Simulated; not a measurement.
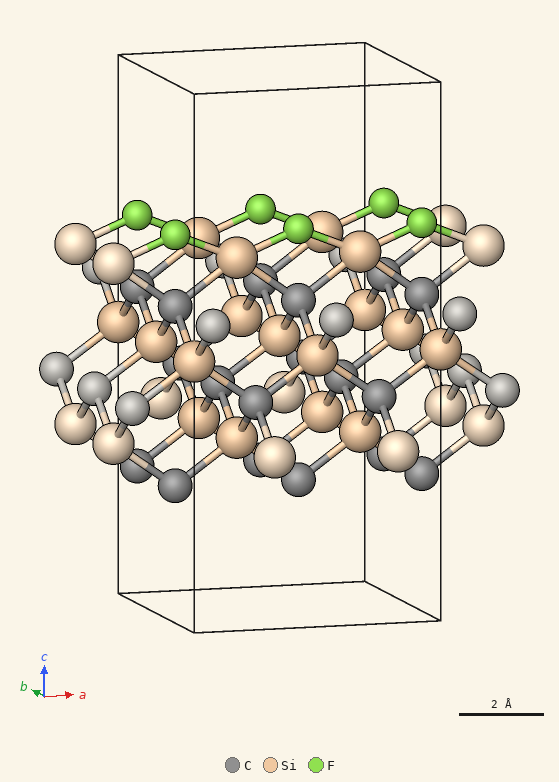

Fig. 1: The input geometry (ball-and-stick view of the 2 × 2 repeat of the cell, with the vacuum cut short, seen slightly off an axis; neighbours outside the cell are drawn fainter). An atom can appear more than once, as a periodic image.

# Geometry relaxation of Si3C3F (part 1 of 3)

The run: geometry relaxation of Si3C3F (slab, 7 atoms in the cell). Method and program: DFT PBE, scalar-relativistic, plane waves, PAW, PAW set soft_1, spin-polarised.

The structure derives from an entry of the Crystallography Open Database. The input holds or restrains some coordinates. Forces given for the steps count only the free coordinates. Figures and captions count atoms from 1; the log counts them from 0 in places.

**Output**
```
Engine: dft, aarch64-unknown-linux-gnu
Pseudopotentials: kind: paw
Pseudopotential: C, paw, valence charge 4, recommended cutoff 420 eV (normal), [file]
Pseudopotential: Si, paw, valence charge 4, recommended cutoff 420 eV (normal), [file]
Pseudopotential: F, paw, valence charge 7, recommended cutoff 420 eV (normal), [file]
Functional definition: PBE
  parameter kappa = 0.804
  parameter beta = 0.06672455060314922
  exchange = pbe_x(kappa = kappa, mu = beta*pi^2/3)
  correlation = pbe_c(beta = beta)
Crystal: 7 atoms, lattice volume = 201.097 Å³
Basis set: ecut = 420 eV, 3975 PW (Γ), exchange–correlation on 48×48×288 points (8 copies of the dense FFT grid, shifted against one another)
Bands: 23, of which v1, the nominal top of the filled ones, is band 16 counted from 1 (15 counted from 0)
Symmetry: 4 space group operations
k-points: 25 of 81
Non-local potential: C, projectors of the file, l = 0: 2, l = 1: 2, l = 2: 1
Non-local potential: Si, projectors of the file, l = 0: 2, l = 1: 2, l = 2: 1
Non-local potential: F, projectors of the file, l = 0: 2, l = 1: 2, l = 2: 1
PAW form: soft (Blöchl's): semilocal exchange-correlation on the pseudo side does not see the compensation charge
PAW one-centre angular grid: C, 110 points (default); XC on 64 Gauss nodes
PAW one-centre angular grid: Si, 110 points (default); XC on 64 Gauss nodes
PAW one-centre angular grid: F, 110 points (default); XC on 64 Gauss nodes
Initial density: superposition of atomic densities (neutral atoms: chi_scale 0, normalization atom)
Starting moments: Σ|m| = 1 μB on 1 of 7 sites
Initial wavefunctions: pseudopotential atomic-orbital guess
Functional: x = pbe(κ = 0.804, μ = 0.2195149727645171), c = pbe(β = 0.06672455060314922)
SCF iter   1: F=—  HF=-3466.049729 eV  |F-HF|=—  |Δ(HF+E_count)|=         —  Δρ=5.37e-2 (↑4.60e-2 ↓5.37e-2)  dr2=4.92e1  dr2_m=1.06e0  M=0.001 μB ∫|m|=0.187 μB  β_m=0.30  ethr=3.10e-3  p=-0.000 e·Å  D=-1.78e-8 V/Å  ΔV_dip=0.00 eV  dr2_dipole=1.48e1  V_vac-E_F(+/−)=8.12/8.12 eV  ⟨swp⟩=9.4  Hψ=8362  notcnv=0  defer=11
efield: sawtooth ramp at fractional position 0.8162 (placed from the atoms, in the widest stretch of the axis that holds none; the zero of the levels goes with the place), width 0.0400; the density the first Hamiltonian is built on has a dipole p = -0.000 e·Å; the dipole correction subtracts the counter field D = -1.78e-8 V/Å, which shifts the + side's vacuum level by +0.00 eV against the − side's; the planar-averaged density in the ramp window peaks in size at 5.4e-8 e/Å³
preconditioner: auto → none  [insulator: Δε(μ)=0.131 eV  Ē_g=11.996 eV  σ=0.050 eV  W_gap=0.72  n_scr=12 (ndim 8)  ℏωp=14.1 eV  f_vac=0.555  D(μ)=0.45/eV (n_scr^D=4)  ε∞_Penn≈2.4]
SCF iter   2: F=—  HF=-3594.960915 eV  |F-HF|=—  |Δ(HF+E_count)|=    1.29e2  Δρ=1.18e-1 (↑1.07e-1 ↓1.18e-1)  dr2=3.73e3  dr2_m=6.37e-1  M=0.047 μB ∫|m|=0.105 μB  β_m=0.30  ethr=3.10e-3  p=1.718 e·Å  D=1.55e0 V/Å  ΔV_dip=-32.43 eV  dr2_dipole=3.09e3  V_vac-E_F(+/−)=-7.58/24.84 eV  ⟨swp⟩=23.6  Hψ=17123  notcnv=0  defer=155  κ⁻¹=1.0e0(r=1)
preconditioner: auto → LDOS  [metal: Δε(μ)=0.025 eV  Ē_g=10.217 eV  σ=0.050 eV  W_gap=0.28  n_scr=12 (ndim 8)  ℏωp=12.7 eV  f_vac=0.561  D(μ)=2.42/eV (n_scr^D=8)]
spin=Collinear: LDOS preconditioning applied to the charge; magnetization (m = ρ↑ − ρ↓) channel mixes plain (no charge-response kernel on spin).
SCF iter   3: F=—  HF=-3462.172826 eV  |F-HF|=—  |Δ(HF+E_count)|=    1.33e2  Δρ=3.71e-2 (↑3.03e-2 ↓3.71e-2)  dr2=3.29e1  dr2_m=2.72e-1  M=0.075 μB ∫|m|=0.117 μB  β_m=0.30  ethr=3.10e-3  p=0.166 e·Å  D=1.49e-1 V/Å  ΔV_dip=-3.13 eV  dr2_dipole=7.98e0  V_vac-E_F(+/−)=5.74/8.88 eV  ⟨swp⟩=10.6  Hψ=8801  notcnv=0  defer=143  κ⁻¹=1.6e-3(r=2)
SCF iter   4: F=—  HF=-3461.264291 eV  |F-HF|=—  |Δ(HF+E_count)|=   9.09e-1  Δρ=2.39e-2 (↑2.08e-2 ↓2.39e-2)  dr2=7.64e0  dr2_m=1.38e-1  M=0.066 μB ∫|m|=0.101 μB  β_m=0.30  ethr=3.10e-3  p=-0.021 e·Å  D=-1.87e-2 V/Å  ΔV_dip=0.39 eV  dr2_dipole=6.18e-1  V_vac-E_F(+/−)=8.77/8.40 eV  ⟨swp⟩=5.7  Hψ=2597  notcnv=0  defer=118  κ⁻¹=7.9e-5(r=3)
SCF iter   5: F=—  HF=-3460.688793 eV  |F-HF|=—  |Δ(HF+E_count)|=   5.75e-1  Δρ=2.00e-2 (↑1.56e-2 ↓2.00e-2)  dr2=2.38e1  dr2_m=8.40e-2  M=0.031 μB ∫|m|=0.070 μB  β_m=0.30  ethr=3.10e-3  p=-0.194 e·Å  D=-1.75e-1 V/Å  ΔV_dip=3.67 eV  dr2_dipole=6.49e0  V_vac-E_F(+/−)=12.01/8.41 eV  ⟨swp⟩=6.6  Hψ=3240  notcnv=0  defer=112  κ⁻¹=2.8e-5(r=4)
SCF iter   6: F=—  HF=-3460.438143 eV  |F-HF|=—  |Δ(HF+E_count)|=   2.51e-1  Δρ=1.37e-2 (↑1.11e-2 ↓1.37e-2)  dr2=1.31e1  dr2_m=4.10e-2  M=0.048 μB ∫|m|=0.097 μB  β_m=0.30  ethr=3.10e-3  p=-0.221 e·Å  D=-1.99e-1 V/Å  ΔV_dip=4.17 eV  dr2_dipole=3.04e0  V_vac-E_F(+/−)=12.31/8.21 eV  ⟨swp⟩=2.2  Hψ=1455  notcnv=0  defer=108  κ⁻¹=2.3e-6(r=5)
SCF iter   7: F=—  HF=-3460.092013 eV  |F-HF|=—  |Δ(HF+E_count)|=   3.46e-1  Δρ=9.96e-3 (↑7.98e-3 ↓9.96e-3)  dr2=6.10e0  dr2_m=2.34e-2  M=0.017 μB ∫|m|=0.087 μB  β_m=0.30  ethr=3.10e-3  p=-0.076 e·Å  D=-6.84e-2 V/Å  ΔV_dip=1.44 eV  dr2_dipole=1.40e0  V_vac-E_F(+/−)=9.42/8.04 eV  ⟨swp⟩=4.0  Hψ=1621  notcnv=0  defer=116  κ⁻¹=8.2e-7(r=6)
SCF iter   8: F=—  HF=-3459.824197 eV  |F-HF|=—  |Δ(HF+E_count)|=   2.68e-1  Δρ=5.71e-3 (↑4.77e-3 ↓5.71e-3)  dr2=2.32e0  dr2_m=1.30e-2  M=0.011 μB ∫|m|=0.082 μB  β_m=0.33  ethr=3.10e-3  p=0.178 e·Å  D=1.61e-1 V/Å  ΔV_dip=-3.37 eV  dr2_dipole=9.40e-1  V_vac-E_F(+/−)=4.22/7.60 eV  ⟨swp⟩=6.4  Hψ=3034  notcnv=0  defer=100
Mixer restart at iter 8: flushing history
spin-set hold released at iteration 8 (site moments contracting): the magnetisation degrees of freedom join the quasi-Newton model from the next iteration; the mixer history was flushed
SCF iter   9: F=—  HF=-3459.788566 eV  |F-HF|=—  |Δ(HF+E_count)|=   3.56e-2  Δρ=3.74e-3 (↑3.06e-3 ↓3.74e-3)  dr2=7.59e-1  dr2_m=6.81e-3  M=0.013 μB ∫|m|=0.076 μB  β_m=0.55  ethr=3.10e-3  p=0.181 e·Å  D=1.63e-1 V/Å  ΔV_dip=-3.41 eV  dr2_dipole=2.82e-1  V_vac-E_F(+/−)=4.10/7.52 eV  ⟨swp⟩=2.0  Hψ=1340  notcnv=0  defer=93
density mixer auto → msr1: a metal under ldos (density of states about μ 1.35 of a free-electron gas's, 12 screened modes)
SCF iter  10: F=—  HF=-3459.772459 eV  |F-HF|=—  |Δ(HF+E_count)|=   1.61e-2  Δρ=1.50e-3 (↑1.14e-3 ↓1.50e-3)  dr2=1.50e-2  dr2_m=6.15e-4  M=-0.013 μB ∫|m|=0.081 μB  β_m=0.77  ethr=2.45e-3  p=0.194 e·Å  D=1.74e-1 V/Å  ΔV_dip=-3.66 eV  dr2_dipole=8.50e-5  V_vac-E_F(+/−)=3.71/7.36 eV  ⟨swp⟩=3.2  Hψ=1367  notcnv=0  defer=100
SCF iter  11: F=—  HF=-3459.774217 eV  |F-HF|=—  |Δ(HF+E_count)|=   1.76e-3  Δρ=1.19e-3 (↑5.34e-4 ↓1.19e-3)  dr2=1.83e-2  dr2_m=7.34e-4  M=-0.076 μB ∫|m|=0.116 μB  β_m=0.77  ethr=4.85e-5  p=0.200 e·Å  D=1.80e-1 V/Å  ΔV_dip=-3.77 eV  dr2_dipole=6.80e-3  V_vac-E_F(+/−)=3.55/7.32 eV  ⟨swp⟩=4.9  Hψ=2519  notcnv=0  defer=110
SCF iter  12: F=—  HF=-3459.778042 eV  |F-HF|=—  |Δ(HF+E_count)|=   3.83e-3  Δρ=1.30e-3 (↑1.20e-3 ↓1.30e-3)  dr2=1.39e-3  dr2_m=2.80e-3  M=-0.199 μB ∫|m|=0.221 μB  β_m=0.63  ethr=4.85e-5  p=0.199 e·Å  D=1.79e-1 V/Å  ΔV_dip=-3.75 eV  dr2_dipole=2.43e-4  V_vac-E_F(+/−)=3.56/7.31 eV  ⟨swp⟩=2.5  Hψ=1522  notcnv=0  defer=102
SCF iter  13: F=-3459.736733 eV  HF=-3459.797949 eV  |F-HF|=6.12e-2  |Δ(HF+E_count)|=   1.99e-2  Δρ=3.02e-3 (↑3.02e-3 ↓1.04e-3)  dr2=5.17e-2  dr2_m=7.20e-3  M=-0.386 μB ∫|m|=0.434 μB  β_m=0.42  ethr=4.50e-6  p=0.200 e·Å  D=1.80e-1 V/Å  ΔV_dip=-3.77 eV  dr2_dipole=2.21e-2  V_vac-E_F(+/−)=3.45/7.22 eV  ⟨swp⟩=3.6  Hψ=2756  notcnv=0  defer=102
SCF iter  14: F=-3459.772359 eV  HF=-3459.822588 eV  |F-HF|=5.02e-2  |Δ(HF+E_count)|=   2.46e-2  Δρ=3.86e-3 (↑3.86e-3 ↓1.93e-3)  dr2=5.33e-2  dr2_m=1.40e-2  M=-0.619 μB ∫|m|=0.659 μB  β_m=0.52  ethr=4.50e-6  p=0.195 e·Å  D=1.76e-1 V/Å  ΔV_dip=-3.68 eV  dr2_dipole=2.06e-2  V_vac-E_F(+/−)=3.44/7.13 eV  ⟨swp⟩=3.5  Hψ=2846  notcnv=0  defer=100
SCF iter  15: F=-3459.737894 eV  HF=-3459.874462 eV  |F-HF|=1.37e-1  |Δ(HF+E_count)|=   5.19e-2  Δρ=2.62e-3 (↑2.62e-3 ↓1.29e-3)  dr2=1.05e-1  dr2_m=5.22e-3  M=-0.902 μB ∫|m|=0.953 μB  β_m=0.94  ethr=4.50e-6  p=0.183 e·Å  D=1.65e-1 V/Å  ΔV_dip=-3.45 eV  dr2_dipole=4.49e-2  V_vac-E_F(+/−)=3.43/6.88 eV  ⟨swp⟩=4.2  Hψ=3248  notcnv=0  defer=96  recentre
SCF iter  16: F=-3459.813299 eV  HF=-3459.807573 eV  |F-HF|=5.73e-3  |Δ(HF+E_count)|=   6.69e-2  Δρ=2.63e-3 (↑2.63e-3 ↓2.33e-3)  dr2=5.84e-3  dr2_m=1.11e-2  M=-0.562 μB ∫|m|=0.581 μB  β_m=0.49  ethr=4.50e-6  p=0.190 e·Å  D=1.71e-1 V/Å  ΔV_dip=-3.59 eV  dr2_dipole=1.55e-3  V_vac-E_F(+/−)=3.50/7.09 eV  ⟨swp⟩=4.6  Hψ=3552  notcnv=0  defer=92
SCF iter  17: F=-3459.860573 eV  HF=-3459.847350 eV  |F-HF|=1.32e-2  |Δ(HF+E_count)|=   3.98e-2  Δρ=3.07e-3 (↑3.07e-3 ↓2.43e-3)  dr2=3.78e-3  dr2_m=1.36e-2  M=-0.857 μB ∫|m|=0.869 μB  β_m=0.72  ethr=4.50e-6  p=0.183 e·Å  D=1.64e-1 V/Å  ΔV_dip=-3.44 eV  dr2_dipole=7.05e-4  V_vac-E_F(+/−)=3.49/6.93 eV  ⟨swp⟩=3.3  Hψ=2833  notcnv=0  defer=92
SCF iter  18: F=-3459.474103 eV  HF=-3459.878847 eV  |F-HF|=4.05e-1  |Δ(HF+E_count)|=   3.15e-2  Δρ=2.34e-3 (↑1.36e-3 ↓2.34e-3)  dr2=2.87e-1  dr2_m=1.85e-3  M=-1.063 μB ∫|m|=1.092 μB  β_m=0.29  ethr=4.50e-6  p=0.167 e·Å  D=1.50e-1 V/Å  ΔV_dip=-3.16 eV  dr2_dipole=1.26e-1  V_vac-E_F(+/−)=3.38/6.54 eV  ⟨swp⟩=5.1  Hψ=3734  notcnv=0  defer=93  recentre
SCF iter  19: F=-3459.805436 eV  HF=-3459.869891 eV  |F-HF|=6.45e-2  |Δ(HF+E_count)|=   8.96e-3  Δρ=1.82e-3 (↑1.82e-3 ↓1.23e-3)  dr2=5.03e-2  dr2_m=3.10e-3  M=-0.977 μB ∫|m|=0.997 μB  β_m=0.80  ethr=4.50e-6  p=0.169 e·Å  D=1.52e-1 V/Å  ΔV_dip=-3.20 eV  dr2_dipole=2.17e-2  V_vac-E_F(+/−)=3.43/6.63 eV  ⟨swp⟩=3.3  Hψ=2948  notcnv=0  defer=90  recentre
SCF iter  20: F=-3459.485087 eV  HF=-3459.878562 eV  |F-HF|=3.93e-1  |Δ(HF+E_count)|=   8.67e-3  Δρ=2.31e-3 (↑1.50e-3 ↓2.31e-3)  dr2=2.79e-1  dr2_m=2.01e-3  M=-1.071 μB ∫|m|=1.096 μB  β_m=0.99  ethr=4.50e-6  p=0.167 e·Å  D=1.50e-1 V/Å  ΔV_dip=-3.15 eV  dr2_dipole=1.23e-1  V_vac-E_F(+/−)=3.38/6.53 eV  ⟨swp⟩=3.2  Hψ=2692  notcnv=0  defer=90  recentre
SCF iter  21: F=-3459.841480 eV  HF=-3459.873658 eV  |F-HF|=3.22e-2  |Δ(HF+E_count)|=   4.90e-3  Δρ=1.60e-3 (↑1.60e-3 ↓7.51e-4)  dr2=2.65e-2  dr2_m=2.19e-3  M=-0.945 μB ∫|m|=0.967 μB  β_m=0.17  ethr=4.50e-6  p=0.171 e·Å  D=1.54e-1 V/Å  ΔV_dip=-3.23 eV  dr2_dipole=1.08e-2  V_vac-E_F(+/−)=3.45/6.69 eV  ⟨swp⟩=3.3  Hψ=2815  notcnv=0  defer=90  recentre
SCF iter  22: F=-3459.865771 eV  HF=-3459.856012 eV  |F-HF|=9.76e-3  |Δ(HF+E_count)|=   1.76e-2  Δρ=2.61e-3 (↑2.61e-3 ↓2.15e-3)  dr2=2.95e-3  dr2_m=1.01e-2  M=-0.876 μB ∫|m|=0.890 μB  β_m=0.47  ethr=4.50e-6  p=0.180 e·Å  D=1.62e-1 V/Å  ΔV_dip=-3.40 eV  dr2_dipole=6.70e-4  V_vac-E_F(+/−)=3.48/6.87 eV  ⟨swp⟩=3.5  Hψ=2943  notcnv=0  defer=90
SCF iter  23: F=-3459.875280 eV  HF=-3459.875688 eV  |F-HF|=4.08e-4  |Δ(HF+E_count)|=   1.97e-2  Δρ=5.78e-4 (↑5.78e-4 ↓4.53e-4)  dr2=8.10e-4  dr2_m=4.65e-4  M=-0.933 μB ∫|m|=0.959 μB  β_m=0.64  ethr=4.50e-6  p=0.164 e·Å  D=1.48e-1 V/Å  ΔV_dip=-3.10 eV  dr2_dipole=3.92e-4  V_vac-E_F(+/−)=3.47/6.57 eV  ⟨swp⟩=3.5  Hψ=2865  notcnv=0  defer=90
SCF iter  24: F=-3459.876533 eV  HF=-3459.876588 eV  |F-HF|=5.53e-5  |Δ(HF+E_count)|=   9.00e-4  Δρ=1.29e-4 (↑1.29e-4 ↓1.04e-4)  dr2=9.22e-5  dr2_m=1.56e-5  M=-0.950 μB ∫|m|=0.977 μB  β_m=0.82  ethr=2.61e-6  p=0.159 e·Å  D=1.43e-1 V/Å  ΔV_dip=-3.01 eV  dr2_dipole=9.34e-6  V_vac-E_F(+/−)=3.47/6.48 eV  ⟨swp⟩=2.5  Hψ=2109  notcnv=0  defer=90
SCF iter  25: F=-3459.876616 eV  HF=-3459.876615 eV  |F-HF|=9.63e-7  |Δ(HF+E_count)|=   2.67e-5  Δρ=3.78e-5 (↑3.78e-5 ↓3.34e-5)  dr2=4.19e-6  dr2_m=1.89e-6  M=-0.956 μB ∫|m|=0.982 μB  β_m=0.86  ethr=5.04e-8  p=0.159 e·Å  D=1.43e-1 V/Å  ΔV_dip=-3.00 eV  dr2_dipole=9.41e-7  V_vac-E_F(+/−)=3.47/6.47 eV  ⟨swp⟩=28.2  Hψ=17296  notcnv=0
SCF iter  26: F=-3459.876622 eV  HF=-3459.876621 eV  |F-HF|=4.86e-7  |Δ(HF+E_count)|=   6.22e-6  Δρ=2.14e-5 (↑2.14e-5 ↓1.18e-5)  dr2=6.05e-7  dr2_m=4.27e-7  M=-0.957 μB ∫|m|=0.983 μB  β_m=0.90  ethr=1.35e-8  p=0.159 e·Å  D=1.43e-1 V/Å  ΔV_dip=-3.00 eV  dr2_dipole=1.00e-7  V_vac-E_F(+/−)=3.47/6.47 eV  ⟨swp⟩=17.8  Hψ=11246  notcnv=0
SCF iter  27: F=-3459.876623 eV  HF=-3459.876622 eV  |F-HF|=1.31e-7  |Δ(HF+E_count)|=   1.25e-6  Δρ=4.50e-6 (↑4.50e-6 ↓4.44e-6)  dr2=6.59e-8  dr2_m=2.36e-8  M=-0.957 μB ∫|m|=0.983 μB  ethr=1.95e-9  p=0.159 e·Å  D=1.43e-1 V/Å  ΔV_dip=-2.99 eV  dr2_dipole=3.84e-11  V_vac-E_F(+/−)=3.47/6.47 eV  ⟨swp⟩=14.6  Hψ=10520  notcnv=0
at 6 of the mixer's solves, the last at iteration 19, it left a direction of its history that read negative out of its fit and stepped the other way along it
SCF 1 converged in 27 iterations: F = -3459.876623 eV  dr2 = 6.59e-8
  greatest PAW one-centre occupation: 0.946 electrons in one spin orbital (limit 2), on the F atom at site 6 (counted from 0), in its partial waves of l = 0
relax step   1: F+E_penalty+E_count = -3459.87662251 eV  Δ(F+E_penalty+E_count) = +0.000e0 eV  max|allowed force component| = 1.213e1 eV/Å  Δτ_max = 0.0000 Å  (27 SCF iters, dr2 threshold 1.56e-5 eV, accepted)
Initial density: handed on by an earlier stage of this run
Starting moments: Σ|m| = 1 μB on 1 of 7 sites; this step starts from the density that it was given
Initial wavefunctions: those handed on with the density
```

Time and hardware: the PBE relaxation behind this (7 atoms in its input) took 4 min of wall time on one thread of Arm Neoverse V2, with a peak memory of 0.52 GiB. Command: `dft run input.yaml --threads 1 --pin off --max-ram 3072MiB --backend cpu --events-out ev --progress --plain --runs-dir out`. The host was shared, so the time is rough. The program was a development build.
